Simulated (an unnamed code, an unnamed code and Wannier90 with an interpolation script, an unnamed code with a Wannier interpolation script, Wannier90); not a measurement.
A series of runs on SrTiO3 (Tausonite).

```cif
data_structure
_symmetry_space_group_name_H-M 'P 1'
_symmetry_Int_Tables_number 1
_cell_length_a 3.9053
_cell_length_b 3.9053
_cell_length_c 3.9053
_cell_angle_alpha 90.000
_cell_angle_beta 90.000
_cell_angle_gamma 90.000
_cell_volume 59.56
loop_
_atom_site_label
_atom_site_type_symbol
_atom_site_fract_x
_atom_site_fract_y
_atom_site_fract_z
_atom_site_occupancy
Sr1 Sr 0.50000 0.50000 0.50000 1
Ti2 Ti 0.00000 0.00000 0.00000 1
O3 O 0.50000 0.00000 0.00000 1
O4 O 0.00000 0.50000 0.00000 1
O5 O 0.00000 0.00000 0.50000 1
```

Geometry: measured cell, hydrostatic strain, ions relaxed with LDA. The runs that relaxed it are not among those shown. PAW set soft_2, made with PBE.

Wannier-interpolated G0W0 bands on LDA under hydrostatic strain (4×4×4 mesh, 200 empty bands, screening to 130 eV); levels count from the valence top. The strain is equal on all axes where it is called hydrostatic, and the count of bands follows a fixed energy. Program: unnamed code.

| run | strain (%) | LDA gap (eV) | G0W0 gap (eV) |
| --- | --- | --- | --- |
| -2 % | -2 | 1.868 | 3.609 |
| -1 % | -1 | 1.816 | 3.526 |
| +0 % | 0 | 1.763 | 3.441 |
| +2 % | 2 | 1.657 | 3.259 |

Question: Fit the last column against the strain by a straight line and predict the withheld run, +1 % (strain = 1). How good is the prediction?

Least squares: the means are x = -0.25 and y = 3.459 eV; Σ(x − x̄)(y − ȳ) = -0.7673 and Σ(x − x̄)² = 8.75, so the slope is -0.08769.

G0W0: 3.437 −0.0877 x eV, with an r.m.s. residual of 0.003 eV. It predicts 3.349 eV; the run gave 3.350 eV, a miss of +0.001 eV, 0 % of the range of the series. The prediction is good.

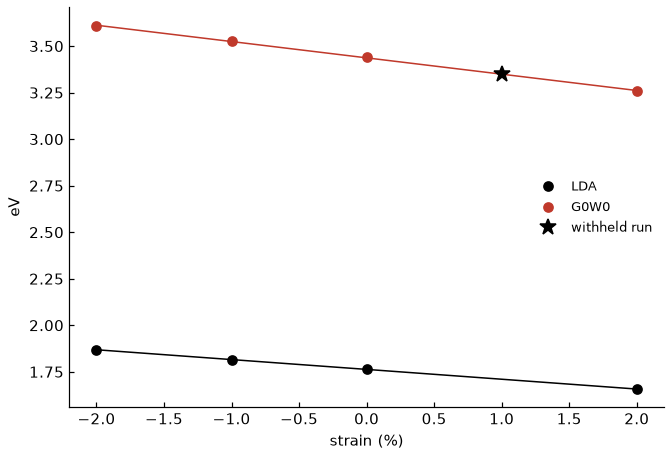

The fit and the withheld run.

The slopes are −53 (LDA) and −88 (G0W0) meV per % of length; a third of that, times 100, is the volume deformation potential of the gap, -2.9 eV in G0W0.

Limits: not at the basis limit; no spin-orbit coupling; coarse k mesh.

Wall times in the study that this comes from, which may hold more runs than are used here (LDA, SrTiO3, 5 atoms), on shared hosts:

| program | run | k-mesh | cutoff | empty bands | screening cutoff | frequencies | hardware | runs | wall time |
| --- | --- | --- | --- | --- | --- | --- | --- | --- | --- |
| unnamed code | SCF and bands | 4×4×4 | 420 eV | – | – | – | 14 threads of Arm Neoverse V2 | 5 | 1.3 to 1.6 s each |
| unnamed code | SCF and Wannier overlaps | 4×4×4 | 420 eV | – | – | – | 14 threads of Arm Neoverse V2 | 5 | 3 to 3.5 s each |
| unnamed code | G0W0 | 4×4×4 | 420 eV | 200 | 130 eV | contour deformation | 14 threads of Arm Neoverse V2 | 1 | 26 s |
| unnamed code | G0W0 | 4×4×4 | 420 eV | 206 | 130 eV | contour deformation | 14 threads of Arm Neoverse V2 | 1 | 23 s |
| unnamed code | G0W0 | 4×4×4 | 420 eV | 194 | 130 eV | contour deformation | 14 threads of Arm Neoverse V2 | 1 | 21 s |
| unnamed code | G0W0 | 4×4×4 | 420 eV | 212 | 130 eV | contour deformation | 14 threads of Arm Neoverse V2 | 1 | 30 s |
| unnamed code | G0W0 | 4×4×4 | 420 eV | 188 | 130 eV | contour deformation | 14 threads of Arm Neoverse V2 | 1 | 20 s |

Each time is that of one step. Some steps read the files of earlier runs, which need not all be listed here.

[Paths, hosts, dates, memory and timing lines, banners, echoed tables and standing remarks are left out of the program output.]

[Logs are printed without paths, hosts, clocks, repeated set-up lines and the standing remarks that a program may print on its own settings, such as how far it seeks lower states.]

[Runs of the session that timed out or met a known fault of the program may be left out.]

[Hosts, paths, dates, database ids (printed as entryN), source tags and the programs' standing remarks are cut or masked in the printed files.]
